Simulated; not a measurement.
# C₇H₁₆S: one molecule under many settings

How do the results and run time of C₇H₁₆S respond when the settings are drawn wide?

Program: an electronic-structure code, Gaussian basis. Level of theory: the settings change from run to run. These are calculated values, not measurements.

### Step 1. The geometry

The structure was relaxed beforehand with PBE0-D4 in a triple-zeta def2 set.

SMILES `CCCCCCCS`, 24 atoms, charge 0, spin multiplicity 1.

Atoms are counted from 1 here; the program's logs count them from 0.

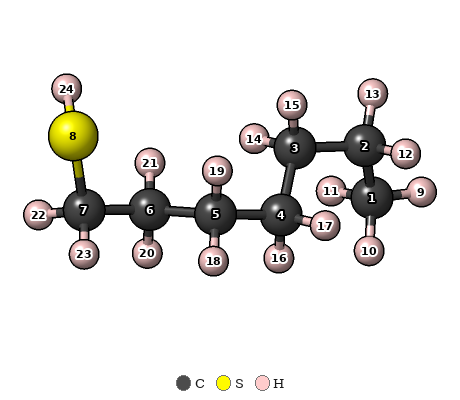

The structure; carbon dark grey, sulfur yellow, hydrogen pink; atoms are numbered from 1 in the order of the file.

As a file:

```
atom    x (Å)    y (Å)    z (Å)
  C1  -2.1285   2.5616   0.3017
  C2  -0.7170   2.4858   0.8614
  C3  -0.0668   1.1154   0.7195
  C4   0.1725   0.6893  -0.7223
  C5   0.9681  -0.6012  -0.8636
  C6   0.2412  -1.8347  -0.3547
  C7   1.0260  -3.1243  -0.5213
  S8   2.5524  -3.2238   0.4555
  H9  -2.5736   3.5428   0.4820
 H10  -2.1487   2.3872  -0.7765
 H11  -2.7755   1.8132   0.7694
 H12  -0.0865   3.2350   0.3678
 H13  -0.7373   2.7588   1.9216
 H14  -0.6915   0.3742   1.2316
 H15   0.8947   1.1189   1.2464
 H16  -0.7847   0.5820  -1.2455
 H17   0.7110   1.4934  -1.2377
 H18   1.2166  -0.7556  -1.9205
 H19   1.9228  -0.5046  -0.3359
 H20  -0.7076  -1.9440  -0.8964
 H21  -0.0223  -1.7147   0.7011
 H22   0.4087  -3.9939  -0.2902
 H23   1.3624  -3.2375  -1.5560
 H24   1.9635  -3.2234   1.6625
```

### Step 2. r2SCAN50/def2-SVP

Set apart from the defaults: a grid of angular degree 47.

in.yaml reads:

```yaml
crystal:
  periodic: [false, false, false]
  atoms:
    - {symbol: C, position_ang: [-2.128517, 2.561577, 0.301687]}
    - {symbol: C, position_ang: [-0.716963, 2.485819, 0.861353]}
    - {symbol: C, position_ang: [-0.066808, 1.115446, 0.719507]}
    - {symbol: C, position_ang: [0.172457, 0.689345, -0.722265]}
    - {symbol: C, position_ang: [0.968111, -0.601167, -0.863604]}
    - {symbol: C, position_ang: [0.241185, -1.834727, -0.354737]}
    - {symbol: C, position_ang: [1.025982, -3.124262, -0.521255]}
    - {symbol: S, position_ang: [2.552376, -3.223848, 0.455544]}
    - {symbol: H, position_ang: [-2.573576, 3.542802, 0.481954]}
    - {symbol: H, position_ang: [-2.148666, 2.387164, -0.776476]}
    - {symbol: H, position_ang: [-2.775471, 1.813158, 0.769385]}
    - {symbol: H, position_ang: [-0.086531, 3.235030, 0.367801]}
    - {symbol: H, position_ang: [-0.737293, 2.758753, 1.921614]}
    - {symbol: H, position_ang: [-0.691483, 0.374247, 1.231612]}
    - {symbol: H, position_ang: [0.894724, 1.118906, 1.246392]}
    - {symbol: H, position_ang: [-0.784662, 0.581973, -1.245493]}
    - {symbol: H, position_ang: [0.710970, 1.493436, -1.237716]}
    - {symbol: H, position_ang: [1.216620, -0.755578, -1.920452]}
    - {symbol: H, position_ang: [1.922792, -0.504591, -0.335860]}
    - {symbol: H, position_ang: [-0.707559, -1.943965, -0.896366]}
    - {symbol: H, position_ang: [-0.022287, -1.714721, 0.701093]}
    - {symbol: H, position_ang: [0.408729, -3.993916, -0.290208]}
    - {symbol: H, position_ang: [1.362376, -3.237527, -1.555985]}
    - {symbol: H, position_ang: [1.963483, -3.223354, 1.662465]}
basis:
  gaussian: {orbitals: def2-SVP, final_grid: {core_spheres: 20, valence_spheres: 16, degree: 47}}
hamiltonian: {xc: {name: r2SCAN50}}
```

The run is started by

```
> dft run in.yaml --threads 4 --pin off --events-out ev --progress --plain --max-ram 66560MiB --backend cpu
```

Standard output:

```text
Functional definition: r2SCAN50
  name "r2SCAN50"
  cite "Bursch, Neugebauer, Ehlert & Grimme, J. Chem. Phys. 156, 134105 (2022) doi:10.1063/5.0086040"
  cite "Furness, Kaplan, Ning, Perdew & Sun, J. Phys. Chem. Lett. 11, 8208 (2020) doi:10.1021/acs.jpclett.0c02405"
  cite "Furness, Kaplan, Ning, Perdew & Sun, J. Phys. Chem. Lett. 11, 9248 (2020) doi:10.1021/acs.jpclett.0c03077"
  parent r2scan
  parameter a = 0.5
  parameter k0 = 0.174
  parameter k1 = 0.065
  parameter a1 = 4.9479
  exchange = (1 - a)*r2scan_x(k0 = k0, k1 = k1, a1 = a1) + a*exact_x
  correlation = r2scan_c
2378 factors; their error is unknown
mean field evaluation 1: about -18333.6733 eV, gradient 5.2e1 eV
mean field evaluation 2: about -18336.2658 eV, gradient 4.2e1 eV
mean field evaluation 4: about -18340.6847 eV, gradient 1.2e0 eV
mean field evaluation 8: about -18340.8324 eV, gradient 4.0e-1 eV
mean field evaluation 16: about -18340.8327 eV, gradient 5.7e-5 eV
mean field -18340.83268756 eV, -674.0131694050 hartree, gradient 5.7e-5 eV, S^2 0.000000; 0 other end points of the search recorded, 0 dependent functions left out
reference -18340.83269567 eV, -674.0131697029 hartree; 37, 37 occupied and 159, 159 virtual orbitals, 2378 factors
Total energy: -18340.83269567 eV, -674.0131697029 hartree
```

Wall time 4.7 s (4 threads of AMD EPYC 7R13, shared host); peak memory 0.69 GiB.

### Step 3. wB97/pcseg-2

Set apart from the defaults: charge +1, multiplicity 2.

Edit in.yaml of step 2 so:

```diff
@@ -28,3 +28,5 @@
 basis:
-  gaussian: {orbitals: def2-SVP, final_grid: {core_spheres: 20, valence_spheres: 16, degree: 47}}
-hamiltonian: {xc: {name: r2SCAN50}}
+  gaussian: {orbitals: pcseg-2}
+total_charge: 1
+magnetization: {spin_polarized: true, initial_magnetization: 1}
+hamiltonian: {xc: {name: wB97}}
```

The run is started by

```
> dft run in.yaml --threads 4 --pin off --events-out ev --progress --plain --max-ram 66560MiB --backend cuda --devices 0, --max-vram 37GiB
```

Standard output:

```text
Functional definition: wB97
  name "wB97"
  cite "Chai & Head-Gordon, J. Chem. Phys. 128, 084106 (2008) doi:10.1063/1.2834918"
  cite "Becke, J. Chem. Phys. 107, 8554 (1997) doi:10.1063/1.475007"
  parameter omega = 0.4/bohr
  parameter cx1 = 1.13116
  parameter cx2 = -2.74915
  parameter cx3 = 12.0900
  parameter cx4 = -5.71642
  parameter css1 = -2.55352
  parameter css2 = 11.8926
  parameter css3 = -26.9452
  parameter css4 = 17.0927
  parameter cos1 = 3.99051
  parameter cos2 = -17.0066
  parameter cos3 = 1.07292
  parameter cos4 = 8.88211
  # The coefficients of nought are those of the uniform gas.
  exchange = spin_sum(e_x_unif_sr(omega)*poly(b97_u_x, 1, cx1, cx2, cx3, cx4)) + exact_x_lr(omega)
  correlation = spin_sum(e_c_pw_same_spin*poly(b97_u_same, 1, css1, css2, css3, css4))
      + integral(e_c_pw_opposite_spin*poly(b97_u_opposite, 1, cos1, cos2, cos3, cos4))
2202 factors; their error is unknown
797 factors; integrals over basis functions are off by at most 2.3e-5 eV
mean field evaluation 1: about -18335.1633 eV, gradient 5.2e1 eV
mean field evaluation 2: about -18331.8347 eV, gradient 5.4e1 eV
mean field evaluation 4: about -18348.8549 eV, gradient 5.3e0 eV
mean field evaluation 8: about -18349.0672 eV, gradient 4.7e-1 eV
mean field evaluation 16: about -18348.9558 eV, gradient 3.3e-3 eV
mean field -18348.95583444 eV, -674.3116895467 hartree, gradient 7.4e-5 eV, S^2 0.756130; 0 other end points of the search recorded, 0 dependent functions left out
reference -18348.95581721 eV, -674.3116889134 hartree; 37, 36 occupied and 431, 432 virtual orbitals, 2202 factors
Total energy: -18348.95581721 eV, -674.3116889134 hartree
```

Run time: 11 s. Hardware: 1 × H100 (card shared with other runs) with 4 threads of AMD EPYC 7R13, shared host; peak host memory 1.3 GiB.

⟨S²⟩ 0.756.

### Step 4. revPBE/aug-cc-pVDZ

Options: charge +1, multiplicity 2, restricted open-shell orbitals, finite nuclei, D4 dispersion, relativity set to scalar.

Edit in.yaml of step 3 so:

```diff
@@ -28,5 +28,6 @@
 basis:
-  gaussian: {orbitals: pcseg-2}
+  gaussian: {orbitals: aug-cc-pVDZ, nuclear_model: gaussian}
 total_charge: 1
-magnetization: {spin_polarized: true, initial_magnetization: 1}
-hamiltonian: {xc: {name: wB97}}
+magnetization: {spin_polarized: false, initial_magnetization: 1}
+hamiltonian: {xc: {name: revPBE}, dispersion: d4, pseudopotentials: {relativity: scalar}}
+output: {forces: true}
```

The command is unchanged.

Standard output:

```text
Functional definition: revPBE
  name "revPBE"
  cite "Zhang & Yang, Phys. Rev. Lett. 80, 890 (1998) doi:10.1103/PhysRevLett.80.890"
  cite "Perdew, Burke & Ernzerhof, Phys. Rev. Lett. 77, 3865 (1996) doi:10.1103/PhysRevLett.77.3865"
  parameter kappa = 1.245
  parameter beta = 0.06672455060314922
  exchange = pbe_x(kappa = kappa, mu = beta*pi^2/3)
  correlation = pbe_c(beta = beta)
3008 factors; their error is unknown
mean field evaluation 1: about -18327.2657 eV, gradient 1.3e2 eV
mean field evaluation 2: about -17674.2449 eV, gradient 3.9e2 eV
mean field evaluation 4: about -18357.7681 eV, gradient 6.5e1 eV
mean field evaluation 8: about -18372.0343 eV, gradient 1.1e1 eV
mean field evaluation 16: about -18327.2563 eV, gradient 1.3e2 eV
mean field evaluation 32: about -18369.7368 eV, gradient 1.7e1 eV
mean field evaluation 64: about -18372.6156 eV, gradient 2.0e0 eV
mean field evaluation 96: about -18332.4140 eV, gradient 1.2e2 eV
mean field evaluation 128: about -18372.6535 eV, gradient 3.2e0 eV
mean field -18372.77900517 eV, -675.1871749231 hartree, gradient 1.3e-5 eV, S^2 0.750000; 12 other end points of the search recorded, 0 dependent functions left out
the calculation of the forces begins
reference -18372.77915837 eV, -675.1871805531 hartree; 37, 36 occupied and 295, 296 virtual orbitals, 3008 factors
Total energy: -18374.41150851 eV, -675.2471683142 hartree
Relativity: scalar
Atom 0 at    -2.128517     2.561577     0.301687 Å, force     0.126330    -0.026889     0.686923 eV/Å
Atom 1 at    -0.716963     2.485819     0.861353 Å, force    -0.195992    -0.158165    -1.198924 eV/Å
Atom 2 at    -0.066808     1.115446     0.719507 Å, force    -0.259840    -0.204188     0.812149 eV/Å
Atom 3 at     0.172457     0.689345    -0.722265 Å, force     0.308246    -0.049939    -0.262019 eV/Å
Atom 4 at     0.968111    -0.601167    -0.863604 Å, force    -0.099125     0.044606     0.011040 eV/Å
Atom 5 at     0.241185    -1.834727    -0.354737 Å, force    -0.467699     0.446204     0.506729 eV/Å
Atom 6 at     1.025982    -3.124262    -0.521255 Å, force     0.502577     0.018385    -0.557481 eV/Å
Atom 7 at     2.552376    -3.223848     0.455544 Å, force     0.363734    -0.027203    -0.592304 eV/Å
Atom 8 at    -2.573576     3.542802     0.481954 Å, force    -0.177408     0.426315    -0.053545 eV/Å
Atom 9 at    -2.148666     2.387164    -0.776476 Å, force     0.019562    -0.032799    -0.640024 eV/Å
Atom 10 at    -2.775471     1.813158     0.769385 Å, force    -0.270520    -0.323587     0.127602 eV/Å
Atom 11 at    -0.086531     3.235030     0.367801 Å, force     0.263022     0.381369    -0.063571 eV/Å
Atom 12 at    -0.737293     2.758753     1.921614 Å, force     0.058924     0.076490     0.699111 eV/Å
Atom 13 at    -0.691483     0.374247     1.231612 Å, force    -0.236948    -0.234949     0.196093 eV/Å
Atom 14 at     0.894724     1.118906     1.246392 Å, force     0.434245    -0.048293     0.129158 eV/Å
Atom 15 at    -0.784662     0.581973    -1.245493 Å, force    -0.552549     0.114236    -0.141027 eV/Å
Atom 16 at     0.710970     1.493436    -1.237716 Å, force     0.192855     0.186928    -0.394747 eV/Å
Atom 17 at     1.216620    -0.755578    -1.920452 Å, force     0.212751     0.115552    -0.424044 eV/Å
Atom 18 at     1.922792    -0.504591    -0.335860 Å, force     0.625731    -0.045856     0.247697 eV/Å
Atom 19 at    -0.707559    -1.943965    -0.896366 Å, force    -0.261818    -0.164357    -0.161691 eV/Å
Atom 20 at    -0.022287    -1.714721     0.701093 Å, force    -0.140736    -0.004285     0.355821 eV/Å
Atom 21 at     0.408729    -3.993916    -0.290208 Å, force    -0.309998    -0.456592     0.338476 eV/Å
Atom 22 at     1.362376    -3.237527    -1.555985 Å, force     0.190441    -0.077041    -0.382214 eV/Å
Atom 23 at     1.963483    -3.223354     1.662465 Å, force    -0.325782     0.044059     0.760792 eV/Å
Dipole moment:     0.268180    -0.799635     0.099389 e Å
```

It took 20 s on 1 × H100 (card shared with other runs) with 4 threads of AMD EPYC 7R13, shared host; peak host memory 1 GiB.

Largest force 1.225 eV/Å.

### Step 5. r2SCAN/x2c-TZVPPall

Set apart from the defaults: charge +1, multiplicity 2, restricted open-shell orbitals, atoms shaken by 0.15 Å, rVV10 dispersion.

in.yaml reads:

```yaml
crystal:
  periodic: [false, false, false]
  atoms:
    - {symbol: C, position_ang: [-2.248502, 2.390874, 0.354314]}
    - {symbol: C, position_ang: [-0.721107, 2.593263, 0.574211]}
    - {symbol: C, position_ang: [0.088758, 1.097720, 1.179869]}
    - {symbol: C, position_ang: [0.315940, 0.707823, -0.846430]}
    - {symbol: C, position_ang: [1.220232, -0.423742, -0.777568]}
    - {symbol: C, position_ang: [0.393313, -1.692383, -0.342667]}
    - {symbol: C, position_ang: [1.019520, -3.063240, -0.463515]}
    - {symbol: S, position_ang: [2.643087, -3.019426, 0.567527]}
    - {symbol: H, position_ang: [-2.549095, 3.412725, 0.381522]}
    - {symbol: H, position_ang: [-2.104325, 2.072636, -0.652864]}
    - {symbol: H, position_ang: [-2.841738, 2.219718, 0.858660]}
    - {symbol: H, position_ang: [-0.109557, 3.342363, 0.405076]}
    - {symbol: H, position_ang: [-0.888198, 2.741420, 1.830723]}
    - {symbol: H, position_ang: [-0.753600, 0.350168, 1.405202]}
    - {symbol: H, position_ang: [1.053140, 1.176978, 1.023780]}
    - {symbol: H, position_ang: [-0.940416, 0.356083, -1.123110]}
    - {symbol: H, position_ang: [0.751224, 1.688564, -0.990116]}
    - {symbol: H, position_ang: [1.018202, -0.688724, -2.054041]}
    - {symbol: H, position_ang: [1.923559, -0.564864, -0.617962]}
    - {symbol: H, position_ang: [-0.710056, -2.023637, -0.808345]}
    - {symbol: H, position_ang: [0.101000, -1.859009, 0.810666]}
    - {symbol: H, position_ang: [0.026895, -3.613071, -0.383650]}
    - {symbol: H, position_ang: [1.490502, -3.080135, -1.742342]}
    - {symbol: H, position_ang: [2.063209, -3.350393, 1.875297]}
basis:
  gaussian: {orbitals: x2c-TZVPPall}
total_charge: 1
magnetization: {spin_polarized: false, initial_magnetization: 1}
hamiltonian: {xc: {name: r2SCAN}, dispersion: rvv10}
output: {forces: true}
```

The command is unchanged.

Standard output:

```text
Functional definition: r2SCAN+rVV10
  name "r2SCAN+rVV10"
  cite "Furness, Kaplan, Ning, Perdew & Sun, J. Phys. Chem. Lett. 11, 8208 (2020) doi:10.1021/acs.jpclett.0c02405"
  cite "Furness, Kaplan, Ning, Perdew & Sun, J. Phys. Chem. Lett. 11, 9248 (2020) doi:10.1021/acs.jpclett.0c03077"
  cite "Vydrov & Van Voorhis, J. Chem. Phys. 133, 244103 (2010) doi:10.1063/1.3521275"
  cite "Sabatini, Gorni & de Gironcoli, Phys. Rev. B 87, 041108(R) (2013) doi:10.1103/PhysRevB.87.041108"
  cite "Ning et al., Phys. Rev. B 106, 075422 (2022) doi:10.1103/PhysRevB.106.075422"
  parent "r2scan"
  parameter k0 = 0.174
  parameter k1 = 0.065
  parameter a1 = 4.9479
  exchange = r2scan_x(k0 = k0, k1 = k1, a1 = a1)
  correlation = r2scan_c + rvv10(11.95, 0.0093)
2496 factors; their error is unknown
mean field evaluation 1: about -18317.6309 eV, gradient 1.2e2 eV
mean field evaluation 2: about -18069.4992 eV, gradient 2.6e2 eV
mean field evaluation 4: about -18333.9346 eV, gradient 7.4e1 eV
mean field evaluation 8: about -18357.2680 eV, gradient 6.3e0 eV
mean field evaluation 16: about -18317.6473 eV, gradient 1.2e2 eV
mean field evaluation 32: about -18353.1267 eV, gradient 2.5e1 eV
mean field evaluation 64: about -18294.8696 eV, gradient 1.2e2 eV
mean field evaluation 96: about -18353.2267 eV, gradient 2.1e1 eV
mean field evaluation 128: about -18357.1483 eV, gradient 6.0e0 eV
mean field -18357.35944494 eV, -674.6205165363 hartree, gradient 3.2e-6 eV, S^2 0.750000; 11 other end points of the search recorded, 0 dependent functions left out
the calculation of the forces begins
reference -18357.35946418 eV, -674.6205172434 hartree; 37, 36 occupied and 446, 447 virtual orbitals, 2496 factors
Total energy: -18357.35946418 eV, -674.6205172434 hartree
Relativity: scalar
Atom 0 at    -2.248502     2.390874     0.354314 Å, force    20.071837     8.144847   -16.950221 eV/Å
Atom 1 at    -0.721107     2.593263     0.574211 Å, force    -3.439761    -7.521496     9.916812 eV/Å
Atom 2 at     0.088758     1.097720     1.179869 Å, force    -8.345828     2.495951    -3.998478 eV/Å
Atom 3 at     0.315940     0.707823    -0.846430 Å, force    -2.526494    -0.864505     1.188463 eV/Å
Atom 4 at     1.220232    -0.423742    -0.777568 Å, force   -39.892660     2.729392   -11.958265 eV/Å
Atom 5 at     0.393313    -1.692383    -0.342667 Å, force    -2.983428    -2.221555     2.333189 eV/Å
Atom 6 at     1.019520    -3.063240    -0.463515 Å, force     1.829734     1.407758    -4.172391 eV/Å
Atom 7 at     2.643087    -3.019426     0.567527 Å, force    -2.366812    -1.448700     1.231588 eV/Å
Atom 8 at    -2.549095     3.412725     0.381522 Å, force    -0.173813     1.667645    -1.424474 eV/Å
Atom 9 at    -2.104325     2.072636    -0.652864 Å, force    -2.049433    -0.560572    -0.946487 eV/Å
Atom 10 at    -2.841738     2.219718     0.858660 Å, force   -16.954727    -8.140105    16.181903 eV/Å
Atom 11 at    -0.109557     3.342363     0.405076 Å, force     2.650549     3.640668    -1.930030 eV/Å
Atom 12 at    -0.888198     2.741420     1.830723 Å, force     0.910965     0.159949    -2.104684 eV/Å
Atom 13 at    -0.753600     0.350168     1.405202 Å, force     2.253761     0.986638     0.284486 eV/Å
Atom 14 at     1.053140     1.176978     1.023780 Å, force     4.926571    -0.246547     1.067376 eV/Å
Atom 15 at    -0.940416     0.356083    -1.123110 Å, force     4.296143     1.533047     0.642278 eV/Å
Atom 16 at     0.751224     1.688564    -0.990116 Å, force    -0.477275     0.018045    -0.985686 eV/Å
Atom 17 at     1.018202    -0.688724    -2.054041 Å, force     1.142524     0.733523     2.628278 eV/Å
Atom 18 at     1.923559    -0.564864    -0.617962 Å, force    36.279109    -5.321916     8.371379 eV/Å
Atom 19 at    -0.710056    -2.023637    -0.808345 Å, force     2.431116     2.355365     0.375338 eV/Å
Atom 20 at     0.101000    -1.859009     0.810666 Å, force     0.594098     1.712877    -1.932703 eV/Å
Atom 21 at     0.026895    -3.613071    -0.383650 Å, force     2.352456    -1.181657     0.393431 eV/Å
Atom 22 at     1.490502    -3.080135    -1.742342 Å, force    -1.373547    -0.657939     3.832952 eV/Å
Atom 23 at     2.063209    -3.350393     1.875297 Å, force     0.844918     0.579285    -2.044054 eV/Å
Dipole moment:    -0.724330     1.032469     0.004620 e Å
```

Run time: 19 s. Hardware: 1 × H100 (card shared with other runs) with 4 threads of AMD EPYC 7R13, shared host; peak host memory 1.5 GiB.

Largest force 41.736 eV/Å.

(Continued in part 2 of 2.)
